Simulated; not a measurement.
Single-point calculation of CoC$_{2}$S$_{2}$N$_{2}$ (part 1 of 3)

The run: single-point calculation of CoC$_{2}$S$_{2}$N$_{2}$ (C2/m, 7 atoms in the cell). Method and program: DFT LDA+U+J, scalar-relativistic, plane waves, PAW, U = 8 eV, J = 0.5 eV on Co atom 1 d, spin-polarised.

The structure derives from an entry of the Crystallography Open Database. It belongs to a series of runs on one base structure; here: from atoms, default search. Figures and captions count atoms from 1; the log counts them from 0 in places.

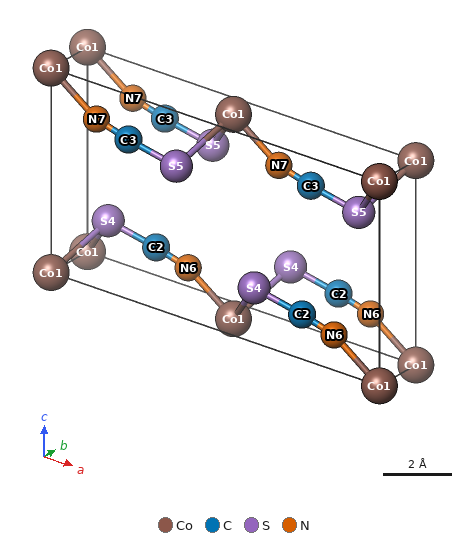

Fig. 1: The input geometry (ball-and-stick view of the cell 2 times as large as that of the calculation, set on its symmetry axes, seen slightly off an axis; atoms are numbered from 1 in the order of the input).

**Input**
```yaml
crystal:
  lattice:
    - [5.29795025, -1.86252009, 0.0]
    - [5.29795025, 1.86252009, 0.0]
    - [-1.68529008, 0.0, 5.93119028]
  atoms:
    - { symbol: Co, position: [0.0, 0.0, 0.0], spin: 3.0 }
    - { symbol: C, position: [0.76443, 0.76443, 0.21862] }
    - { symbol: C, position: [0.23557, 0.23557, 0.78138] }
    - { symbol: S, position: [0.61852, 0.61852, 0.26806] }
    - { symbol: S, position: [0.38148, 0.38148, 0.73194] }
    - { symbol: "N", position: [0.86195, 0.86195, 0.17294] }
    - { symbol: "N", position: [0.13805, 0.13805, 0.82706] }
basis:
  ecutwfc: 420
  ecutrho_ratio: 4
kpoints:
  mp_grid: { grid: [5, 5, 3] }
hamiltonian:
  xc: lda
  hubbard: { sites: [{ site: 0, l: d, u: 8.0, j: 0.5 }] }
scf:
  occupations: { method: gaussian, width: 0.05 }
output:
  forces: true
  stress: true
  eigenvalues: true
  populations: true
  hubbard: { sites: [{ site: 0, l: d }] }
  write_density: true
  write_potential: true
  elf: true
  volumetric_format: npy
magnetization:
  spin_polarized: true
```

Machine: 4 threads of Arm Neoverse V2, 24 GiB of memory available, shared host.

Run as:
```bash
dft run input.yaml --threads 4 --pin off --max-ram 6144MiB --backend cpu --events-out ev --progress --plain --runs-dir out
```

**Log**
```
Co: projections on atomic orbitals take those of the free atom [Ne] 3s2 3p6 3d7 4s2, of charge +0.00 (hamiltonian.pseudopotentials.projection_atoms); the dataset's partial waves leave at most 1.4e-6 of an orbital's norm unspanned inside its sphere
C: projections on atomic orbitals take those of the free atom [He] 2s2 2p2, of charge +0.00 (hamiltonian.pseudopotentials.projection_atoms); the dataset's partial waves leave at most 3.7e-9 of an orbital's norm unspanned inside its sphere
S: projections on atomic orbitals take those of the free atom [Ne] 3s2 3p4, of charge +0.00 (hamiltonian.pseudopotentials.projection_atoms); the dataset's partial waves leave at most 1.6e-7 of an orbital's norm unspanned inside its sphere
N: projections on atomic orbitals take those of the free atom [He] 2s2 2p3, of charge +0.00 (hamiltonian.pseudopotentials.projection_atoms); the dataset's partial waves leave at most 9.3e-9 of an orbital's norm unspanned inside its sphere
Engine: dft, aarch64-unknown-linux-gnu
Pseudopotentials: kind: paw
Pseudopotential: Co, paw, valence charge 17, recommended cutoff 420 eV (normal), Co.paw
Pseudopotential: C, paw, valence charge 4, recommended cutoff 420 eV (normal), C.paw
Pseudopotential: S, paw, valence charge 6, recommended cutoff 420 eV (normal), S.paw
Pseudopotential: N, paw, valence charge 5, recommended cutoff 420 eV (normal), N.paw
Functional definition: SPW92
  exchange = slater_x
  correlation = pw_c
Crystal: 7 atoms, lattice volume = 117.053 Å³
Basis set: ecut = 420 eV, 2277 PW (Γ)
Bands: 32, of which v1, the nominal top of the filled ones, is band 24 counted from 1 (23 counted from 0)
Symmetry: 4 space group operations
Space group: C2/m (ITA 12), of the structure as read, at distance tolerance 4.9e-5 Å
Magnetic group: BNS 12.58 (UNI 65), of the structure as read, at distance tolerance 4.9e-5 Å
k-points: 24 of 75
Non-local potential: Co, projectors of the file, l = 0: 3, l = 1: 2, l = 2: 3, l = 3: 1
Non-local potential: C, projectors of the file, l = 0: 2, l = 1: 2, l = 2: 1
Non-local potential: S, projectors of the file, l = 0: 2, l = 1: 2, l = 2: 2
Non-local potential: N, projectors of the file, l = 0: 2, l = 1: 2, l = 2: 1
PAW form: soft (Blöchl's): semilocal exchange-correlation on the pseudo side does not see the compensation charge
PAW frozen core: Co, regenerated for the run's functional, and the local potential with it (the file was generated under x = pbe(κ = 0.804, μ = 0.2195149727645171), c = pbe(β = 0.06672455060314922))
PAW frozen core: C, regenerated for the run's functional, and the local potential with it (the file was generated under x = pbe(κ = 0.804, μ = 0.2195149727645171), c = pbe(β = 0.06672455060314922))
PAW frozen core: S, regenerated for the run's functional, and the local potential with it (the file was generated under x = pbe(κ = 0.804, μ = 0.2195149727645171), c = pbe(β = 0.06672455060314922))
PAW frozen core: N, regenerated for the run's functional, and the local potential with it (the file was generated under x = pbe(κ = 0.804, μ = 0.2195149727645171), c = pbe(β = 0.06672455060314922))
PAW one-centre angular grid: Co, 590 points (default); XC on 64 Gauss nodes
PAW one-centre angular grid: C, 110 points (default); XC on 64 Gauss nodes
PAW one-centre angular grid: S, 110 points (default); XC on 64 Gauss nodes
PAW one-centre angular grid: N, 110 points (default); XC on 64 Gauss nodes
Initial density: superposition of atomic densities (chi_scale 0.1, normalization cell, long waves kept (reshape's long-wave potential 0.20 eV rms))
Starting moments: Σ|m| = 3 μB on 1 of 7 sites
Initial wavefunctions: pseudopotential atomic-orbital guess
Functional: x = slater, c = lda
```

The run behind this (7 atoms in its input) took 20 s of wall time on 4 threads of Arm Neoverse V2. The machine was shared with other jobs. The program was a development build.
